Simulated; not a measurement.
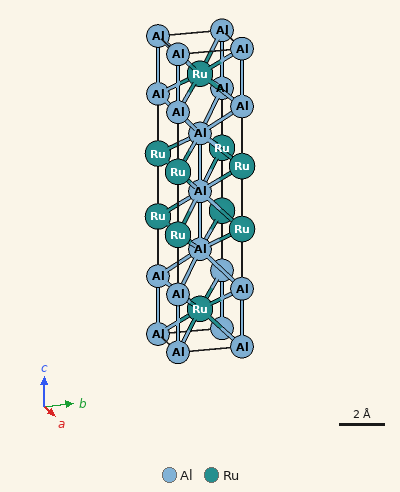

Figure 1. The input geometry (ball-and-stick view of the cell 2 times as large as that of the calculation, set on its symmetry axes, seen at an oblique angle). An atom can appear more than once, as a periodic image.

# Run report: Al3Ru2, geometry relaxation (part 1 of 2)

System: Al3Ru2 (I4/mmm, 5 atoms in the cell).
Method: DFT LDA, scalar-relativistic, plane waves, PAW, no spin polarisation.

The structure derives from a Materials Project entry. It belongs to a series of runs on one base structure; here: relaxed at 10 GPa.

### The input
```yaml
crystal:
  lattice:
    - [-1.5179818821, 1.5179818821, 7.0385957389]
    - [1.5179818821, -1.5179818821, 7.0385957389]
    - [1.5179818821, 1.5179818821, -7.0385957389]
  atoms:
    - { symbol: Al, position: [0.0, 0.0, 0.0] }
    - { symbol: Al, position: [0.8058628373, 0.8058628373, 0.0] }
    - { symbol: Al, position: [0.1941371627, 0.1941371627, 0.0] }
    - { symbol: Ru, position: [0.6055749422, 0.6055749422, 0.0] }
    - { symbol: Ru, position: [0.3944250578, 0.3944250578, 0.0] }
basis:
  ecutwfc: 420
kpoints:
  mp_grid: { grid: [16, 16, 16] }
hamiltonian:
  xc: lda
scf:
  occupations: { method: fermi_dirac, width: 0.15 }
output:
  forces: true
  stress: true
  eigenvalues: true
relax:
  adjacent_minimum: "off"
  f_tol: 0.001
  max_steps: 60
  cell: { stress_tol: 0.02, p_target: 10.0 }
```

Launched with:
```bash
dft run input.yaml --threads 2 --pin off --max-ram 6144MiB --backend cpu --events-out ev --progress --plain --runs-dir out
```

### Log
```
basis.fft_grid_basis auto: the FFT boxes are laid along the combinations [[1, 0, 1], [0, 1, 1], [0, 0, 1]] of the cell's own vectors, 3.036, 3.036 and 7.359 Å long. The dense box has 24×24×50 points. Along the cell's own vectors, as sized, it would have 50×50×50, 4.34 times as many. Of the 16 symmetry operations that the crystal satisfies within crystal.symmetry.tolerance (time reversal apart; of a slab, those that keep its plane) the dense box along the cell's own vectors carries 16, and the one as laid loses 12 of those. basis.fft_grid_basis: typed keeps the cell's own vectors: state it where this run's energies or levels are differenced outside the engine with another run's, or held beside a run that keeps those vectors.
Engine: dft, x86_64-unknown-linux-gnu
Pseudopotentials: kind: paw
Pseudopotential: Al, paw, valence charge 3, recommended cutoff 420 eV (normal), Al.paw
Pseudopotential: Ru, paw, valence charge 16, recommended cutoff 420 eV (normal), Ru.paw
Functional definition: SPW92
  exchange = slater_x
  correlation = pw_c
Crystal: 5 atoms, lattice volume = 64.875 Å³
Basis set: ecut = 420 eV, 1259 PW (Γ), FFT grids on a1+a3, a2+a3, a3
Bands: 26, of which v1, the nominal top of the filled ones, is band 21 counted from 1 (20 counted from 0)
Symmetry: 16 space group operations
Space group: I4/mmm (ITA 139), of the structure as read, at distance tolerance 4.0e-5 Å
k-points: 349 of 4096
Non-local potential: Al, projectors of the file, l = 0: 2, l = 1: 2, l = 2: 1
Non-local potential: Ru, projectors of the file, l = 0: 3, l = 1: 2, l = 2: 2, l = 3: 1
PAW form: soft (Blöchl's): semilocal exchange-correlation on the pseudo side does not see the compensation charge
PAW frozen core: Al, regenerated for the run's functional, and the local potential with it (the file was generated under x = pbe(κ = 0.804, μ = 0.2195149727645171), c = pbe(β = 0.06672455060314922))
PAW frozen core: Ru, regenerated for the run's functional, and the local potential with it (the file was generated under x = pbe(κ = 0.804, μ = 0.2195149727645171), c = pbe(β = 0.06672455060314922))
PAW one-centre angular grid: Al, 110 points (default); XC on 64 Gauss nodes
PAW one-centre angular grid: Ru, 590 points (default); XC on 64 Gauss nodes
Initial density: superposition of atomic densities (neutral atoms: chi_scale 0, normalization atom), corrected by the library's trained network
Initial wavefunctions: pseudopotential atomic-orbital guess
Functional: x = slater, c = lda
SCF iter   1: F=—  HF=-13058.726084 eV  |F-HF|=—  |Δ(HF+E_count)|=         —  Δρ=4.97e-3  dr2=2.82e-2  ethr=1.77e-3  ⟨swp⟩=6.3  Hψ=41944  notcnv=0
preconditioner: auto → Kerker (q_TF=auto, 2.527 Å⁻¹)  [metal: Δε(μ)=0.009 eV  Ē_g=6.872 eV  σ=0.150 eV  W_gap=0.01  n_scr=20 (ndim 8)  ℏωp=23.1 eV  f_vac=0.000  D(μ)=1.41/eV (n_scr^D=4)]
SCF iter   2: F=—  HF=-13058.723748 eV  |F-HF|=—  |Δ(HF+E_count)|=   2.34e-3  Δρ=2.86e-3  dr2=1.09e-2  ethr=6.87e-5  ⟨swp⟩=1.0  Hψ=11866  notcnv=0
SCF iter   3: F=—  HF=-13058.722314 eV  |F-HF|=—  |Δ(HF+E_count)|=   1.43e-3  Δρ=4.35e-4  dr2=1.47e-4  ethr=2.66e-5  ⟨swp⟩=2.1  Hψ=11786  notcnv=0
SCF iter   4: F=—  HF=-13058.722273 eV  |F-HF|=—  |Δ(HF+E_count)|=   4.06e-5  Δρ=1.14e-4  dr2=1.69e-5  ethr=3.59e-7  ⟨swp⟩=2.1  Hψ=15675  notcnv=0
SCF iter   5: F=—  HF=-13058.722271 eV  |F-HF|=—  |Δ(HF+E_count)|=   2.45e-6  Δρ=3.74e-5  dr2=1.56e-6  ethr=4.13e-8  ⟨swp⟩=1.7  Hψ=10863  notcnv=0
SCF iter   6: F=-13058.722270 eV  HF=-13058.722270 eV  |F-HF|=3.32e-8  |Δ(HF+E_count)|=   2.97e-7  Δρ=1.04e-5  dr2=5.45e-8  ethr=2.44e-10  ⟨swp⟩=3.7  Hψ=39762  notcnv=0
the search or the solves at the SCF's close seem to have found levels that the self-consistency loop had missed (the run counts 1). By its estimate they hold under 1e-12 electrons; where the run keeps them, the occupations were computed again with them
SCF 1 converged in 6 iterations: F = -13058.722270 eV  dr2 = 5.45e-8
  greatest PAW one-centre occupation: 1.000 electrons in one spin orbital (limit 2), on the Ru atom at site 4 (counted from 0), in its partial waves of l = 0
relax step   1: F+E_penalty+E_count = -13058.72227045 eV  Δ(F+E_penalty+E_count) = +0.000e0 eV  max|allowed force component| = 7.349e-4 eV/Å  Δτ_max = 0.0000 Å  P = +2.993 GPa  Ω = 64.875 Å³  (6 SCF iters, dr2 threshold 1.00e-7 eV, accepted)
Crystal: 5 atoms, lattice volume = 62.434 Å³
Basis set: ecut = 420 eV, 1203 PW (Γ), FFT grids on a1+a3, a2+a3, a3
Initial density: handed on by an earlier stage of this run
Initial wavefunctions: those handed on with the density
iter 1 solved again at ethr=7.70e-5 eV; its pass at ethr=3.10e-3 eV (dr2=3.16e-2 eV) is discarded
SCF iter   1: F=—  HF=-13058.617477 eV  |F-HF|=—  |Δ(HF+E_count)|=         —  Δρ=5.24e-3  dr2=3.13e-2  ethr=7.70e-5  ⟨swp⟩=1.0  Hψ=48219  notcnv=0
preconditioner: auto → Kerker (q_TF=auto, 2.544 Å⁻¹)  [metal: Δε(μ)=0.015 eV  Ē_g=7.126 eV  σ=0.150 eV  W_gap=0.03  n_scr=20 (ndim 8)  ℏωp=23.5 eV  f_vac=0.000  D(μ)=1.39/eV (n_scr^D=4)]
SCF iter   2: F=—  HF=-13058.612476 eV  |F-HF|=—  |Δ(HF+E_count)|=   5.00e-3  Δρ=2.45e-3  dr2=7.04e-3  ethr=7.64e-5  ⟨swp⟩=1.0  Hψ=9074  notcnv=0
SCF iter   3: F=—  HF=-13058.611282 eV  |F-HF|=—  |Δ(HF+E_count)|=   1.19e-3  Δρ=4.18e-4  dr2=1.09e-4  ethr=1.72e-5  ⟨swp⟩=2.2  Hψ=11481  notcnv=0
SCF iter   4: F=—  HF=-13058.611269 eV  |F-HF|=—  |Δ(HF+E_count)|=   1.34e-5  Δρ=7.49e-5  dr2=5.84e-6  ethr=2.65e-7  ⟨swp⟩=2.2  Hψ=15394  notcnv=0
SCF iter   5: F=—  HF=-13058.611268 eV  |F-HF|=—  |Δ(HF+E_count)|=   5.88e-7  Δρ=2.08e-5  dr2=6.34e-7  ethr=1.42e-8  ⟨swp⟩=1.2  Hψ=9166  notcnv=0
SCF iter   6: F=-13058.611268 eV  HF=-13058.611268 eV  |F-HF|=1.21e-8  |Δ(HF+E_count)|=   8.77e-8  Δρ=5.78e-6  dr2=1.96e-8  ethr=1.22e-9  ⟨swp⟩=5.0  Hψ=33878  notcnv=0
SCF 2 converged in 6 iterations: F = -13058.611268 eV  dr2 = 1.96e-8
relax step   2: F+E_penalty+E_count = -13058.61126788 eV  Δ(F+E_penalty+E_count) = +1.110e-1 eV  max|allowed force component| = 1.100e-1 eV/Å  Δτ_max = 0.0081 Å  P = +11.894 GPa  Ω = 62.434 Å³  energy of the carried Pulay correction = +8.473e-4 eV  (6 SCF iters, dr2 threshold 5.00e-7 eV, accepted)
Crystal: 5 atoms, lattice volume = 62.939 Å³
Basis set: ecut = 420 eV, 1211 PW (Γ), FFT grids on a1+a3, a2+a3, a3
iter 1 solved again at ethr=2.28e-6 eV; its pass at ethr=3.10e-3 eV (dr2=9.36e-4 eV) is discarded
SCF iter   1: F=—  HF=-13058.646474 eV  |F-HF|=—  |Δ(HF+E_count)|=         —  Δρ=1.33e-3  dr2=9.45e-4  ethr=2.28e-6  ⟨swp⟩=2.1  Hψ=44946  notcnv=0
preconditioner: auto → Kerker (q_TF=auto, 2.540 Å⁻¹)  [metal: Δε(μ)=0.006 eV  Ē_g=7.079 eV  σ=0.150 eV  W_gap=0.01  n_scr=20 (ndim 8)  ℏωp=23.4 eV  f_vac=0.000  D(μ)=1.34/eV (n_scr^D=4)]
SCF iter   2: F=—  HF=-13058.646271 eV  |F-HF|=—  |Δ(HF+E_count)|=   2.03e-4  Δρ=6.83e-4  dr2=2.74e-4  ethr=2.28e-6  ⟨swp⟩=1.1  Hψ=9413  notcnv=0
SCF iter   3: F=—  HF=-13058.646198 eV  |F-HF|=—  |Δ(HF+E_count)|=   7.31e-5  Δρ=1.21e-4  dr2=3.23e-5  ethr=6.69e-7  ⟨swp⟩=2.4  Hψ=12229  notcnv=0
SCF iter   4: F=—  HF=-13058.646191 eV  |F-HF|=—  |Δ(HF+E_count)|=   6.55e-6  Δρ=3.02e-5  dr2=1.76e-6  ethr=7.88e-8  ⟨swp⟩=2.2  Hψ=11484  notcnv=0
iter 5 did not close the SCF: its close was put off for the readings that it lacked (scf_convergence_deferred on its scf_iter line)
SCF iter   5: F=-13058.646191 eV  HF=-13058.646191 eV  |F-HF|=2.26e-8  |Δ(HF+E_count)|=   3.35e-7  Δρ=7.49e-6  dr2=3.26e-8  ethr=4.28e-9  ⟨swp⟩=2.3  Hψ=13268  notcnv=0
SCF iter   6: F=-13058.646191 eV  HF=-13058.646191 eV  |F-HF|=1.29e-9  |Δ(HF+E_count)|=   1.30e-8  Δρ=1.97e-6  dr2=1.96e-9  ethr=7.94e-11  ⟨swp⟩=1.6  Hψ=27525  notcnv=0
the search or the solves at the SCF's close seem to have found levels that the self-consistency loop had missed (the run counts 1). By its estimate they hold under 1e-12 electrons; where the run keeps them, the occupations were computed again with them
SCF 3 converged in 6 iterations: F = -13058.646191 eV  dr2 = 1.96e-9
relax step   3: F+E_penalty+E_count = -13058.64619111 eV  Δ(F+E_penalty+E_count) = -3.492e-2 eV  max|allowed force component| = 7.961e-3 eV/Å  Δτ_max = 0.0063 Å  P = +9.906 GPa  Ω = 62.939 Å³  energy of the carried Pulay correction = +6.705e-4 eV  (6 SCF iters, dr2 threshold 5.00e-7 eV, accepted)
Crystal: 5 atoms, lattice volume = 62.916 Å³
iter 1 solved again at ethr=1.63e-7 eV; its pass at ethr=3.10e-3 eV (dr2=6.67e-5 eV) is discarded
SCF iter   1: F=—  HF=-13058.644796 eV  |F-HF|=—  |Δ(HF+E_count)|=         —  Δρ=1.81e-4  dr2=6.89e-5  ethr=1.63e-7  ⟨swp⟩=2.5  Hψ=43270  notcnv=0
preconditioner: auto → Kerker (q_TF=auto, 2.540 Å⁻¹)  [metal: Δε(μ)=0.006 eV  Ē_g=7.081 eV  σ=0.150 eV  W_gap=0.01  n_scr=20 (ndim 8)  ℏωp=23.4 eV  f_vac=0.000  D(μ)=1.34/eV (n_scr^D=4)]
SCF iter   2: F=—  HF=-13058.644789 eV  |F-HF|=—  |Δ(HF+E_count)|=   6.52e-6  Δρ=9.50e-5  dr2=2.48e-5  ethr=1.63e-7  ⟨swp⟩=1.0  Hψ=9074  notcnv=0
SCF iter   3: F=—  HF=-13058.644785 eV  |F-HF|=—  |Δ(HF+E_count)|=   3.85e-6  Δρ=1.89e-5  dr2=1.23e-6  ethr=6.05e-8  ⟨swp⟩=1.3  Hψ=10315  notcnv=0
iter 4 did not close the SCF: its close was put off for the readings that it lacked (scf_convergence_deferred on its scf_iter line)
SCF iter   4: F=-13058.644785 eV  HF=-13058.644785 eV  |F-HF|=6.54e-8  |Δ(HF+E_count)|=   3.19e-7  Δρ=6.11e-6  dr2=7.32e-8  ethr=3.00e-9  ⟨swp⟩=2.0  Hψ=11877  notcnv=0
iter 5 did not close the SCF: its close was put off for the readings that it lacked (scf_convergence_deferred on its scf_iter line)
SCF iter   5: F=-13058.644785 eV  HF=-13058.644785 eV  |F-HF|=3.15e-9  |Δ(HF+E_count)|=   1.43e-8  Δρ=2.02e-6  dr2=4.11e-9  ethr=1.79e-10  ⟨swp⟩=2.0  Hψ=12389  notcnv=0
SCF iter   6: F=-13058.644785 eV  HF=-13058.644785 eV  |F-HF|=8.73e-11  |Δ(HF+E_count)|=  9.35e-10  Δρ=3.36e-7  dr2=1.05e-10  ethr=1.00e-11  ⟨swp⟩=2.0  Hψ=26693  notcnv=0
SCF 4 converged in 6 iterations: F = -13058.644785 eV  dr2 = 1.05e-10
relax step   4: F+E_penalty+E_count = -13058.64478515 eV  Δ(F+E_penalty+E_count) = +1.406e-3 eV  max|allowed force component| = 7.338e-3 eV/Å  Δτ_max = 0.0006 Å  P = +9.990 GPa  Ω = 62.916 Å³  energy of the carried Pulay correction = +6.796e-4 eV  (6 SCF iters, dr2 threshold 1.11e-7 eV, accepted)
Crystal: 5 atoms, lattice volume = 62.908 Å³
iter 1 solved again at ethr=7.21e-8 eV; its pass at ethr=3.10e-3 eV (dr2=2.96e-5 eV) is discarded
SCF iter   1: F=—  HF=-13058.644298 eV  |F-HF|=—  |Δ(HF+E_count)|=         —  Δρ=1.16e-4  dr2=3.00e-5  ethr=7.21e-8  ⟨swp⟩=1.0  Hψ=35906  notcnv=0
preconditioner: auto → Kerker (q_TF=auto, 2.540 Å⁻¹)  [metal: Δε(μ)=0.005 eV  Ē_g=7.082 eV  σ=0.150 eV  W_gap=0.01  n_scr=20 (ndim 8)  ℏωp=23.4 eV  f_vac=0.000  D(μ)=1.34/eV (n_scr^D=4)]
SCF iter   2: F=—  HF=-13058.644297 eV  |F-HF|=—  |Δ(HF+E_count)|=   1.33e-6  Δρ=6.49e-5  dr2=1.21e-5  ethr=7.21e-8  ⟨swp⟩=1.0  Hψ=9074  notcnv=0
SCF iter   3: F=—  HF=-13058.644291 eV  |F-HF|=—  |Δ(HF+E_count)|=   5.40e-6  Δρ=1.02e-5  dr2=3.51e-7  ethr=2.96e-8  ⟨swp⟩=1.5  Hψ=9602  notcnv=0
SCF iter   4: F=—  HF=-13058.644291 eV  |F-HF|=—  |Δ(HF+E_count)|=   1.91e-7  Δρ=3.17e-6  dr2=4.80e-9  ethr=8.55e-10  ⟨swp⟩=2.0  Hψ=12306  notcnv=0
iter 5 did not close the SCF: its close was put off for the readings that it lacked (scf_convergence_deferred on its scf_iter line)
SCF iter   5: F=-13058.644291 eV  HF=-13058.644291 eV  |F-HF|=4.49e-10  |Δ(HF+E_count)|=   1.86e-9  Δρ=7.81e-7  dr2=5.61e-10  ethr=1.17e-11  ⟨swp⟩=2.1  Hψ=15189  notcnv=0
SCF iter   6: F=-13058.644291 eV  HF=-13058.644291 eV  |F-HF|=2.00e-11  |Δ(HF+E_count)|=  1.53e-10  Δρ=1.99e-7  dr2=3.06e-11  ethr=1.37e-12  ⟨swp⟩=2.0  Hψ=28636  notcnv=0
SCF 5 converged in 6 iterations: F = -13058.644291 eV  dr2 = 3.06e-11
relax step   5: F+E_penalty+E_count = -13058.64429141 eV  Δ(F+E_penalty+E_count) = +4.937e-4 eV  max|allowed force component| = 1.677e-3 eV/Å  Δτ_max = 0.0006 Å  P = +10.011 GPa  Ω = 62.908 Å³  energy of the carried Pulay correction = +6.826e-4 eV  (6 SCF iters, dr2 threshold 3.37e-9 eV, accepted)
Crystal: 5 atoms, lattice volume = 62.910 Å³
iter 1 solved again at ethr=2.10e-10 eV; its pass at ethr=3.10e-3 eV (dr2=8.59e-8 eV) is discarded
SCF iter   1: F=—  HF=-13058.644435 eV  |F-HF|=—  |Δ(HF+E_count)|=         —  Δρ=1.14e-5  dr2=5.29e-8  ethr=2.10e-10  ⟨swp⟩=2.2  Hψ=44166  notcnv=0
SCF iter   2: F=—  HF=-13058.644435 eV  |F-HF|=—  |Δ(HF+E_count)|=   1.08e-8  Δρ=6.23e-6  dr2=1.91e-8  ethr=1.29e-10  ⟨swp⟩=1.0  Hψ=9074  notcnv=0
SCF iter   3: F=—  HF=-13058.644435 eV  |F-HF|=—  |Δ(HF+E_count)|=   6.10e-9  Δρ=8.14e-7  dr2=1.20e-9  ethr=4.67e-11  ⟨swp⟩=2.3  Hψ=13316  notcnv=0
iter 4 did not close the SCF: its close was put off for the readings that it lacked (scf_convergence_deferred on its scf_iter line)
SCF iter   4: F=-13058.644435 eV  HF=-13058.644435 eV  |F-HF|=2.00e-11  |Δ(HF+E_count)|=  3.27e-10  Δρ=2.29e-7  dr2=2.89e-11  ethr=2.92e-12  ⟨swp⟩=2.0  Hψ=12653  notcnv=0
iter 5 did not close the SCF: its close was put off for the readings that it lacked (scf_convergence_deferred on its scf_iter line)
SCF iter   5: F=-13058.644435 eV  HF=-13058.644435 eV  |F-HF|=7.28e-12  |Δ(HF+E_count)|=  3.64e-12  Δρ=5.87e-8  dr2=4.55e-12  ethr=1.00e-12  ⟨swp⟩=1.0  Hψ=9074  notcnv=0
iter 6 did not close the SCF: its close was put off for the readings that it lacked (scf_convergence_deferred on its scf_iter line)
SCF iter   6: F=-13058.644435 eV  HF=-13058.644435 eV  |F-HF|=1.82e-12  |Δ(HF+E_count)|=  1.82e-12  Δρ=2.11e-8  dr2=4.39e-13  ethr=1.00e-12  ⟨swp⟩=1.0  Hψ=9074  notcnv=0
iter 7 did not close the SCF: its close was put off for the readings that it lacked (scf_convergence_deferred on its scf_iter line)
SCF iter   7: F=-13058.644435 eV  HF=-13058.644435 eV  |F-HF|=1.82e-12  |Δ(HF+E_count)|=  3.64e-12  Δρ=7.88e-9  dr2=3.69e-14  ethr=1.00e-12  ⟨swp⟩=1.0  Hψ=9074  notcnv=0
SCF iter   8: F=-13058.644435 eV  HF=-13058.644435 eV  |F-HF|=0.00e0  |Δ(HF+E_count)|=  1.82e-12  Δρ=1.71e-9  dr2=7.27e-16  ethr=1.00e-12  ⟨swp⟩=2.0  Hψ=20467  notcnv=0
SCF 6 converged in 8 iterations: F = -13058.644435 eV  dr2 = 7.27e-16
```

Timing: the LDA cell relaxation behind this (5 atoms in its input) took 48 s of wall time on 2 threads of Intel Xeon 6975P-C (Granite Rapids), with a peak memory of 0.76 GiB. The host was shared, so the time is rough. The program was a development build.
